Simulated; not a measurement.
**Run report: CH$_{5}$FNSi, single-point calculation**

CH$_{5}$FNSi, multiplicity 2, computed with UKS B3LYP5/6-31G*.

Some settings of this run were made unusual or wrong on purpose. The geometry was changed on purpose from one at this level: PBE0-D4/def2-TZVP. Figures and captions count atoms from 1; the log counts them from 0 in places.

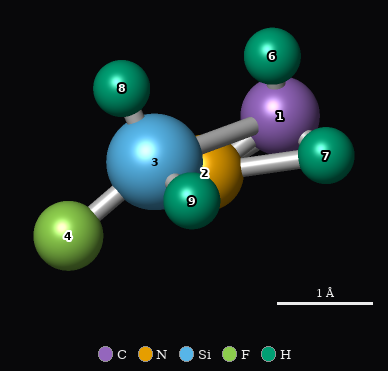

*The structure (ball-and-stick view, seen at a tilt; atoms are numbered from 1 in the order of the input).*

### Input
```yaml
crystal:
  periodic: [false, false, false]
  atoms:
    - {symbol: C, position_ang: [-0.083404, 0.980316, -0.205110]}
    - {symbol: N, position_ang: [-0.528260, 0.137179, 0.133293]}
    - {symbol: Si, position_ang: [0.054033, -0.779443, 0.240609]}
    - {symbol: F, position_ang: [-0.642918, -1.645474, 0.680741]}
    - {symbol: H, position_ang: [-0.460696, 1.382031, -0.053527]}
    - {symbol: H, position_ang: [0.665949, 0.902438, -0.071691]}
    - {symbol: H, position_ang: [-0.167580, 0.798937, -0.916103]}
    - {symbol: H, position_ang: [0.771312, -0.782014, 0.737574]}
    - {symbol: H, position_ang: [0.206624, -1.302585, -0.559555]}
basis:
  gaussian: {orbitals: "6-31G*"}
magnetization: {spin_polarized: true, initial_magnetization: 1}
hamiltonian: {xc: {name: B3LYP5}}
scf: {lower_state_search: off}
output: {forces: true}
```

Hardware: 4 threads of Arm Neoverse V2, 23 GiB of memory available, shared host.

Run as:
```bash
dft run in.yaml --threads 4 --pin off --events-out ev --progress --plain --max-ram 10444MiB
```

### Log
```
Functional definition: B3LYP5
  name "B3LYP5"
  cite "Stephens, Devlin, Chabalowski & Frisch, J. Phys. Chem. 98, 11623 (1994) doi:10.1021/j100096a001"
  cite "Becke, Phys. Rev. A 38, 3098 (1988) doi:10.1103/PhysRevA.38.3098"
  cite "Lee, Yang & Parr, Phys. Rev. B 37, 785 (1988) doi:10.1103/PhysRevB.37.785"
  cite "Vosko, Wilk & Nusair, Can. J. Phys. 58, 1200 (1980) doi:10.1139/p80-159"
  parameter a0 = 0.2
  parameter ax = 0.72
  parameter ac = 0.81
  exchange = (1 - a0 - ax)*slater_x + ax*b88_x + a0*exact_x
  correlation = (1 - ac)*vwn5_c + ac*lyp_c
these checks for a lower state are left out or cut short: stability, starts, cluster_reference, orbital_swaps, neighbouring_geometries, increment
731 factors; integrals over basis functions are off by at most 4.2e-4 eV
mean field evaluation 1: about -13091.7729 eV, gradient 8.2e1 eV
mean field evaluation 2: about -12967.7177 eV, gradient 1.5e2 eV
mean field evaluation 4: about -13117.3822 eV, gradient 1.8e1 eV
mean field evaluation 8: about -13118.4192 eV, gradient 8.8e-1 eV
mean field evaluation 16: about -13118.8206 eV, gradient 2.1e-2 eV
mean field -13118.82071364 eV, -482.1077689700 hartree, gradient 7.3e-6 eV, S^2 0.752007; 0 other end points of the search recorded, 0 dependent functions left out
the calculation of the forces begins
reference -13118.82091692 eV, -482.1077764406 hartree; 21, 20 occupied and 53, 54 virtual orbitals, 731 factors
Total energy: -13118.82091692 eV, -482.1077764406 hartree
Atom 0 at    -0.083404     0.980316    -0.205110 Å, force    61.237531   -19.912213   -16.156606 eV/Å
Atom 1 at    -0.528260     0.137179     0.133293 Å, force   -77.336140    42.283413     8.412894 eV/Å
Atom 2 at     0.054033    -0.779443     0.240609 Å, force    31.662846   -42.636901    -6.535521 eV/Å
Atom 3 at    -0.642918    -1.645474     0.680741 Å, force   -31.391888   -42.020755    22.433900 eV/Å
Atom 4 at    -0.460696     1.382031    -0.053527 Å, force   -65.169196    79.424923    25.508324 eV/Å
Atom 5 at     0.665949     0.902438    -0.071691 Å, force    31.697499     1.967428     4.732315 eV/Å
Atom 6 at    -0.167580     0.798937    -0.916103 Å, force    -3.297845    -4.273912   -37.212375 eV/Å
Atom 7 at     0.771312    -0.782014     0.737574 Å, force    44.856597     1.300299    29.843175 eV/Å
Atom 8 at     0.206624    -1.302585    -0.559555 Å, force     7.740596   -16.132283   -31.026105 eV/Å
Dipole moment:     0.150012     0.375112    -0.161308 e Å
Checks for a lower state left out: stability, starts, cluster_reference, orbital_swaps, neighbouring_geometries, increment
```

### What the run reported

```tsv
quantity	value
outcome	converged
total energy	−13118.8209 eV
⟨S²⟩	0.752
largest force (length of the vector)	105.858 eV/Å
dipole moment	2.09 D
wall time	1.1 s (CPU time 3.9 s)
peak memory	0.13 GiB
```

### Diagnosis

This input holds a deliberate fault: squeeze. The program still converged; that alone doesn't make its numbers results for the intended system.
